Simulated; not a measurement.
# V_H (site 2) in BeH2 (Ibam), charge +1, part 2 of 2

Wanted: the geometry of V_H (site 2) at charge +1 in BeH2 (Ibam), and the states that it brings. We take a cell of 72 host atoms with 1 H taken out.

Plane-wave PAW DFT, PBEsol; relaxation and single points of a defect supercell at fixed charge in a uniform background.

So far: The structure; Relaxing the atoms, PBEsol.

## Step 2: Relaxing the atoms, PBEsol (continued)

Level of this step: plane-wave PAW DFT, PBEsol; relaxation of all atoms of a defect supercell at fixed charge in a uniform background.

Step by step:

| step | energy less that of the first step (eV) | largest force component (eV/Å) |
| --- | --- | --- |
| 1 | 0.0000 | 2.3859 |
| 2 | -1.4129 | 1.4592 |
| 3 | -2.1022 | 0.8613 |
| 4 | -2.4103 | 0.5764 |
| 5 | -2.6078 | 0.2301 |
| 6 | -2.6843 | 0.1741 |
| 7 | -2.6984 | 0.1332 |
| 8 | -2.6915 | 0.1225 |
| 9 | -2.7082 | 0.0611 |
| 10 | -2.7197 | 0.1360 |
| 11 | -2.7452 | 0.2238 |
| 12 | -2.7743 | 0.1812 |
| 13 | -2.8200 | 0.0361 |
| 14 | -2.8277 | 0.0526 |
| 15 | -2.8307 | 0.0281 |
| 16 | -2.8319 | 0.0083 |
| 17 | -2.8322 | 0.0050 |

Relaxation step 8 was tried and not accepted.

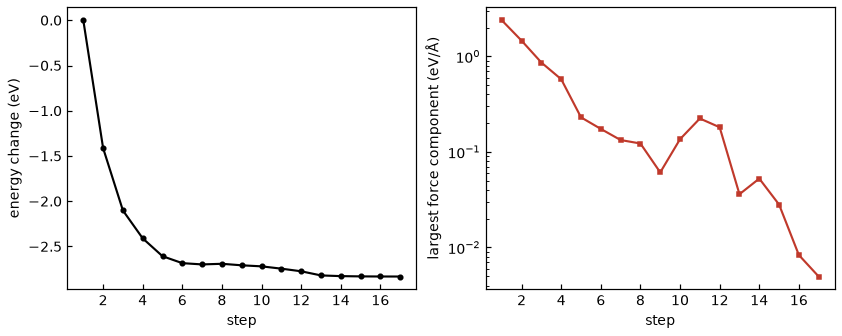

Energy and largest force along the relaxation.

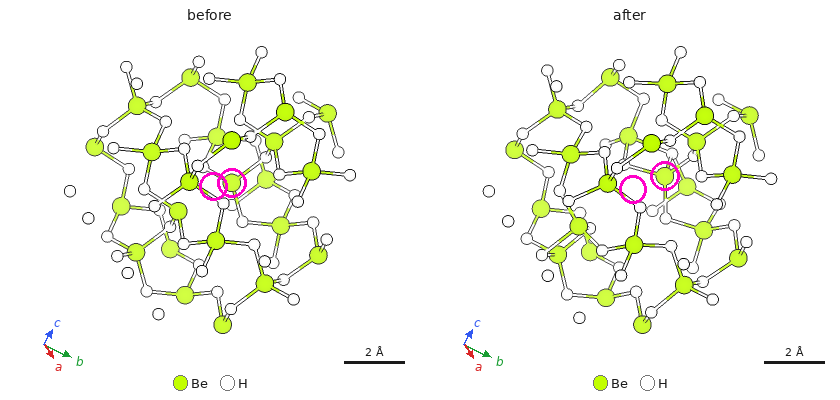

Before and after: the atoms that start within 5 Å of the centre. Be14, which moves most, is ringed if it is among them. A ring with no atom in it marks the empty centre. Bonds to atoms that aren't drawn are left out.

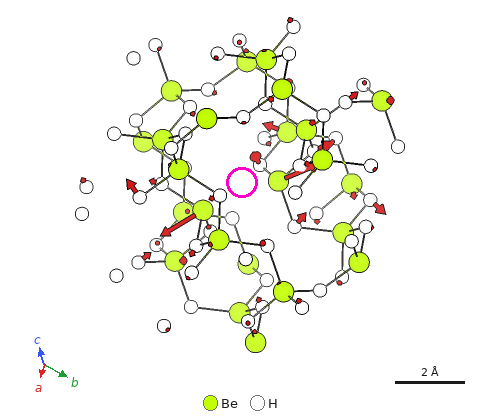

Displacements in the relaxation from the typed sites near the centre, exaggerated, the mean shift taken out; the longest in the cell stands for 0.83 Å. A ring marks the centre wherever it is empty. Bonds to atoms that aren't drawn are left out.

The atoms that moved most (Å, from the sites as typed, ahead of the random displacement, the mean shift of all atoms taken out):

| atom | dx | dy | dz | length |
| --- | --- | --- | --- | --- |
| Be14 | 0.535 | -0.618 | -0.119 | 0.827 |
| Be23 | -0.768 | 0.166 | -0.015 | 0.786 |
| H29 | -0.284 | 0.433 | 0.317 | 0.607 |
| H69 | 0.133 | 0.382 | -0.047 | 0.408 |
| Be1 | -0.163 | 0.213 | -0.210 | 0.341 |
| H48 | -0.001 | 0.117 | -0.311 | 0.332 |
| H25 | 0.020 | -0.238 | 0.215 | 0.321 |
| H41 | 0.309 | -0.007 | 0.047 | 0.313 |

The largest force component ends at 0.0050 eV/Å, within the tolerance of 0.02 eV/Å. The energy fell by 2.83 eV, counted from the randomly displaced start.

The atoms nearest to the centre after the run:

| atom | distance (Å) |
| --- | --- |
| H69 | 2.041 |
| Be23 | 2.225 |
| Be14 | 2.234 |
| H43 | 2.283 |
| H65 | 2.379 |
| H35 | 2.529 |
| H59 | 2.531 |
| H57 | 2.554 |
| H33 | 2.574 |
| H39 | 2.585 |
| H41 | 2.610 |

## Step 3: Levels and charges at this geometry

The relaxed structure is kept and the sampling changed to a 2×2×2 shifted mesh. This run also reports how far each state near the gap is spread.

The sampling is now a 2×2×2 shifted mesh.

Input file qp1.point/input.yaml:

```yaml
crystal:
  checkpoint: "../qp1.relax.run"
  host: checkpoint
total_charge: 1
basis:
  ecutwfc: 420
  xc_grid: 2
hamiltonian:
  xc: pbesol
kpoints:
  mp_grid: { grid: [2, 2, 2], shift: [0.5, 0.5, 0.5] }
scf:
  occupations: { method: fermi_dirac, width: 0.01 }
  max_iter: 100
output:
  forces: true
  eigenvalues: true
  charged_corrections:
    epsilon: [3.63, 3.74, 3.59]
    static_epsilon: [4.37, 5.16, 5.26]
    defect_position: [0.53931, 0.46069, 0.280419]
  eigenstates: { localisation: true }
  populations: true
  band_densities: [{ bands: [v1, v1] }, { bands: [c1, c1] }]
  write_density: true
  write_potential: true
  volumetric_format: npy
  elf: true
checkpoint:
  read: "../qp1.relax.run"
  write: "../qp1.point.run"
  compress: false
  write_wavefunctions: false
  write_every: 100000
```

Started as:

```sh
$ dft run input.yaml --threads 4 --pin off --max-ram 7536MiB --backend cpu --events-out ev --progress --plain --runs-dir out
```

Numbers of over 12 decimals in the logs are rounded to 6 here.

The log of the run:

```text
[...]
crystal.checkpoint: the structure is that of <dir>, a `relax` run, at its step 17: its result, under pbesol at a charge of 1 e; 71 atoms read, 0 with a starting moment; crystal.structure_sha256 for this input is
[...]
Crystal: 71 atoms, lattice volume = 527.207 Å³
Basis set: ecut = 420 eV, 10305 PW (Γ), exchange–correlation on 160×120×144 points (8 copies of the dense FFT grid, shifted against one another)
Bands: 118, of which v1, the nominal top of the filled ones, is band 47 counted from 1 (46 counted from 0)
Symmetry: 1 space group operations
[...]
k-points: 4 of 8 (time reversal used)
[...]
iter 1 solved again at ethr=2.36e-6 eV; its pass at ethr=3.10e-3 eV (dr2=2.22e-3 eV) is discarded
[...]
SCF iter   5: F=-2907.362255 eV  HF=-2907.362255 eV  |F-HF|=1.86e-8  |Δ(HF+E_count)|=   3.46e-7  Δρ=1.18e-6  dr2=1.24e-8  ethr=1.06e-10  ⟨swp⟩=11.0  Hψ=2681  notcnv=0
SCF 1 converged in 5 iterations: F = -2907.362255 eV  dr2 = 1.24e-8
[...]
SCF converged after 5 iterations
Free energy (F): -2907.362255 eV
[...]
Internal energy: -2907.362255 eV  (E = F + TS)
E sigma→0 (E₀):  -2907.362255 eV
Fermi energy:    1.298711 eV
[...]
--- Forces (eV/Å), atoms counted from 1 ---
  atom   1  Be    -0.00302188     0.00283787     0.01301574
  atom   2  Be    -0.01594803     0.00530966     0.01533133
  [... 11 atoms left out ...]
  atom  14  Be     0.02925133     0.01366832    -0.00877945
  [... 8 atoms left out ...]
  atom  23  Be     0.00211380    -0.04560387     0.01073286
  [... 9 atoms left out ...]
  atom  33  H     -0.00018080    -0.00079090     0.00872914
  [... 1 atom left out ...]
  atom  35  H     -0.01534513     0.00017189    -0.00833946
  [... 3 atoms left out ...]
  atom  39  H      0.02640275    -0.00428306    -0.00393812
  [... 3 atoms left out ...]
  atom  43  H      0.00559920     0.00578709     0.00853230
  [... 13 atoms left out ...]
  atom  57  H     -0.02120597     0.00275530    -0.00141220
  [... 1 atom left out ...]
  atom  59  H     -0.01827744     0.00808372     0.01032558
  [... 5 atoms left out ...]
  atom  65  H     -0.02177078     0.00443471     0.00824242
  [... 3 atoms left out ...]
  atom  69  H     -0.00336794     0.00653379    -0.00091832
  [... 2 atoms left out ...]
  max |Σ_I F_I| component: 2.24e-5 eV/Å
[...]
F Makov-Payne    = n/a  (the rows are of the electrons' constant alone; dft place-levels tells what screens the charge)
[...]
--- Band table (eV) ---
[...]
[... further k-points left out ...]
--- Löwdin populations: 71 sites ---
  site symbol       q [e]
     0     Be      0.5981
     1     Be      0.5811
  [... 11 atoms left out ...]
    13     Be      0.5898
  [... 8 atoms left out ...]
    22     Be      0.5637
  [... 9 atoms left out ...]
    32      H      1.5660
  [... 1 atom left out ...]
    34      H      1.6066
  [... 3 atoms left out ...]
    38      H      1.5745
  [... 3 atoms left out ...]
    42      H      1.5415
  [... 13 atoms left out ...]
    56      H      1.5694
  [... 1 atom left out ...]
    58      H      1.6082
  [... 5 atoms left out ...]
    64      H      1.5325
  [... 3 atoms left out ...]
    68      H      1.5390
  [... 2 atoms left out ...]
  spilling = 0.063773 (of n_electrons = 94.000000)
--- Band densities, each state counted as filled ---
  window                                       electrons  max residual (eV)  cut levels
  bands: [v1, v1]                               2.000000             2.9e-9           0
  bands: [c1, c1]                               2.000000             8.4e-5           0
```

It took 16 s on 4 threads of Arm Neoverse V1, shared host; peak memory 1.5 GiB; 61 s of CPU time.

The column dr2 measures how far the density is from self-consistency, as an energy; F and HF (Harris–Foulkes) agree once it is small.

Under PBEsol at a 2×2×2 shifted mesh the largest force component on this structure is 0.09 eV/Å.

States next to the filling edge at the first k-point, on the run's own zero (eigenstates.tsv). The participation number counts the atoms that a state is spread over, of 71; bands count from 0.

| spin | band | energy (eV) | occupation | participation | largest share on | share |
| --- | --- | --- | --- | --- | --- | --- |
| both | 41 | -1.698 | 2.00 | 44.0 | H55 | 0.05 |
| both | 42 | -1.595 | 2.00 | 41.8 | H54 | 0.06 |
| both | 43 | -1.562 | 2.00 | 43.0 | H68 | 0.06 |
| both | 44 | -1.500 | 2.00 | 45.4 | H40 | 0.05 |
| both | 45 | -1.376 | 2.00 | 38.3 | H25 | 0.05 |
| both | 46 | -1.219 | 2.00 | 49.1 | H42 | 0.04 |
| both | 47 | 3.733 | 0.00 | 27.8 | Be23 | 0.10 |
| both | 48 | 4.264 | 0.00 | 40.1 | Be1 | 0.07 |
| both | 49 | 4.605 | 0.00 | 50.7 | Be21 | 0.04 |
| both | 50 | 4.700 | 0.00 | 57.6 | Be9 | 0.03 |
| both | 51 | 4.789 | 0.00 | 62.0 | H33 | 0.03 |

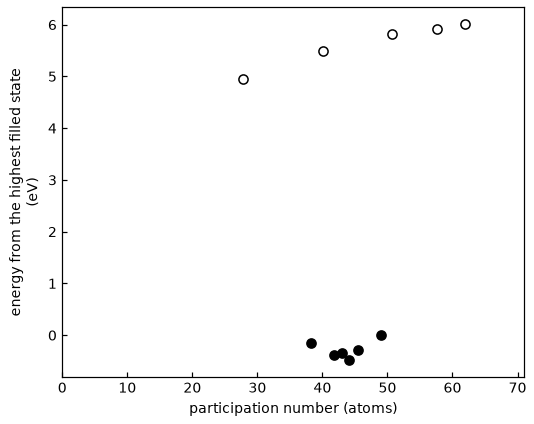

States next to the filling edge at the first k-point: energy against spread. Filled marks are occupied, open marks empty.

Under PBEsol at the first k-point of a 2×2×2 shifted mesh, the highest filled state is spread over 49 of 71 atoms, and the lowest empty one, 4.95 eV above it, is spread over 28 of 71 atoms.

Löwdin populations of the atoms near the centre, and their excess over far atoms of the same element, which can also hold differences between inequivalent host sites (the log counts sites from 0):

| atom | distance from the centre (Å) | electrons | excess |
| --- | --- | --- | --- |
| H69 | 2.04 | 1.539 | -0.036 |
| Be23 | 2.22 | 0.564 | -0.014 |
| Be14 | 2.23 | 0.590 | 0.012 |
| H43 | 2.28 | 1.541 | -0.033 |
| H65 | 2.38 | 1.532 | -0.042 |
| H35 | 2.53 | 1.607 | 0.032 |
| H59 | 2.53 | 1.608 | 0.033 |
| H57 | 2.55 | 1.569 | -0.006 |

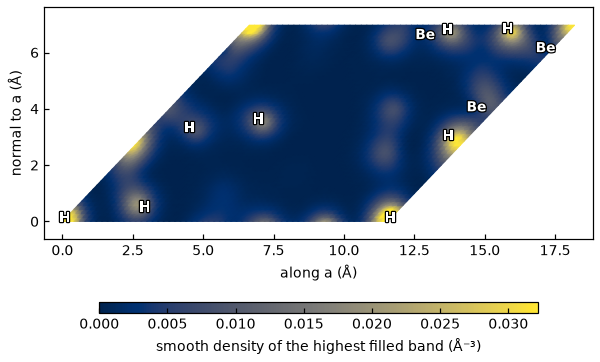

Smooth density of the highest filled band in the ac plane at fractional y = 0.461, through the centre, with atoms of Be and H within 0.45 Å of it.

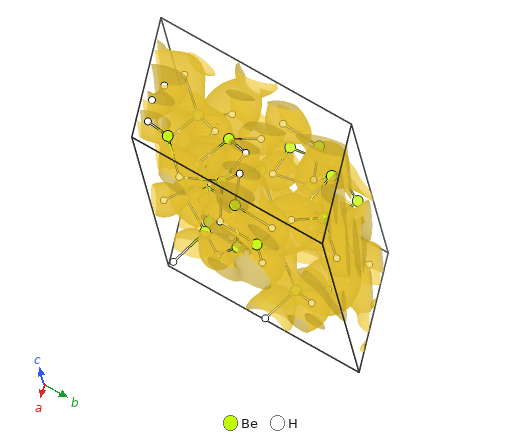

Surface of smooth density of the highest filled band = 0.0052 Å⁻³, which holds about 70 % of the integral of its size. Bonds to atoms that aren't drawn are left out.

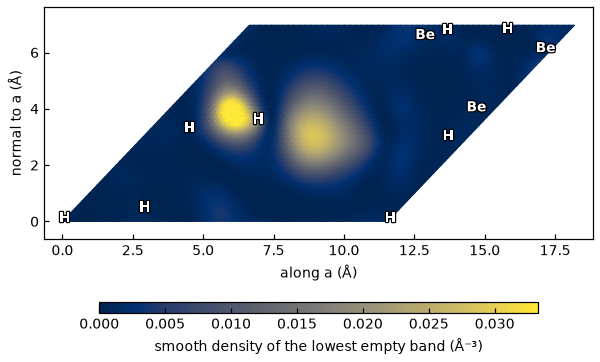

Smooth density of the lowest empty band in the ac plane at fractional y = 0.461, through the centre, with atoms of Be and H within 0.45 Å of it.

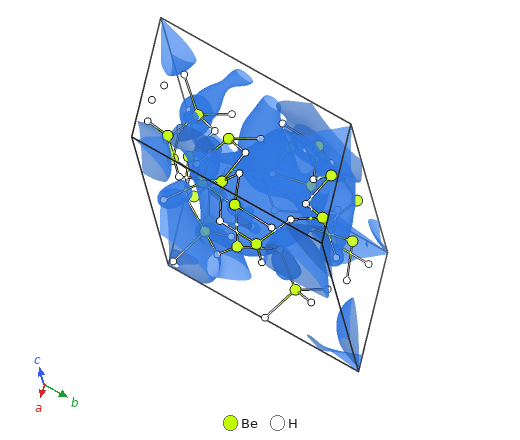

Surface of smooth density of the lowest empty band = 0.0053 Å⁻³, which holds about 70 % of the integral of its size. Bonds to atoms that aren't drawn are left out.

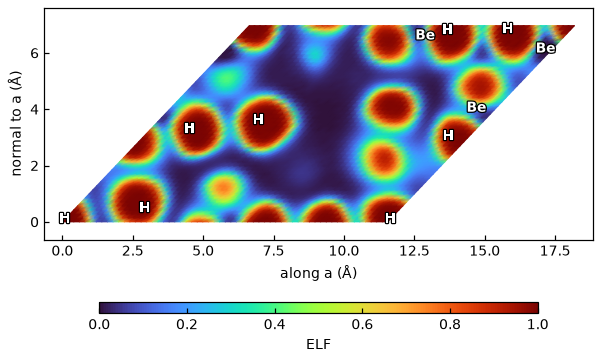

ELF in the ac plane at fractional y = 0.461, through the centre, with atoms of Be and H within 0.45 Å of it. It is the smooth field of the valence electrons, not physical close to the nuclei.

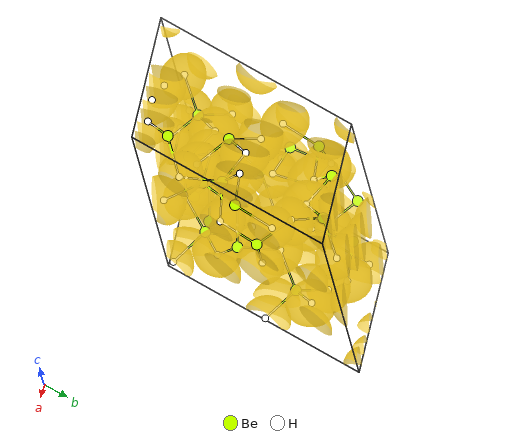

Surface of ELF = 0.85. Bonds to atoms that aren't drawn are left out.

From the caveats of place-levels on the PBEsol run of this state at a 2×2×2 shifted mesh, each cut to its opening words:

- charge +1: it parts from the run at its places by a charge that spreads by about 2.4 Å along one vector (1.1 Å or more is wide), by its potential at epsilon [3.63, 3.74, [...]
- charge +1: its sublattices stand up to 0.0708 Å off the host's, which by the two runs' forces adds about -0.01 eV to its energy against the host's, and moves the band [...]

## Step 4: Outcome

```json
{
  "charge": "+1",
  "total moment": "none, the run has no spin polarisation",
  "energy gained in the first finished relaxation of this state as set up": "2.83 eV, from the randomly displaced start",
  "largest displacement from the ideal sites": "0.83 Å",
  "atoms nearest to the centre": "H 2.04, Be 2.22, Be 2.23, H 2.28, H 2.38, H 2.53, H 2.53, H 2.55, H 2.57, H 2.59 Å",
  "highest filled state at the first k-point": "spread over 49 of 71 atoms",
  "lowest empty state at the first k-point": "4.95 eV above it, spread over 28 of 71 atoms"
}
```

What this shows: At charge +1 the cell relaxes by 2.83 eV from its start (a figure that depends in part on that start) in its first finished relaxation; after the last one (PBEsol) atoms stand up to 0.83 Å from the ideal sites; at the first k-point the highest filled state is spread over 49 of 71 atoms and the lowest empty one lies 4.95 eV above it. place-levels (PBEsol) holds charge +1 at 0 μB, and puts (+1/0) at 3.09 eV above the valence top, with a gap of 4.83 eV. The energy fell by 2.832 eV from the randomly displaced start; against the sites as typed, Be14 ends farthest off, by 0.83 Å, once the mean shift is taken out. Against a neutral run at the same places, place-levels reads the difference in charge as wide (2.36 Å where it is widest against the cell, wide from 1.13 Å); the carrier so read can be that of either run. Keep in mind: the images are only 8.0 Å apart; PBEsol makes the gap too small and tends to spread out bound carriers.

[Logs are printed without paths, hosts, clocks, repeated set-up lines and the standing remarks that a program may print on its own settings, such as how far it seeks lower states.]

[Hosts, paths, dates, database ids (printed as entryN), source tags and the programs' standing remarks are cut or masked in the printed files.]

[A defect's name tells the site on which it was built; relaxed atoms can leave that site.]

[For some hosts the program warned that the k-mesh of the response run may be too coarse for force constants and the static dielectric constant; such warnings are not shown here.]
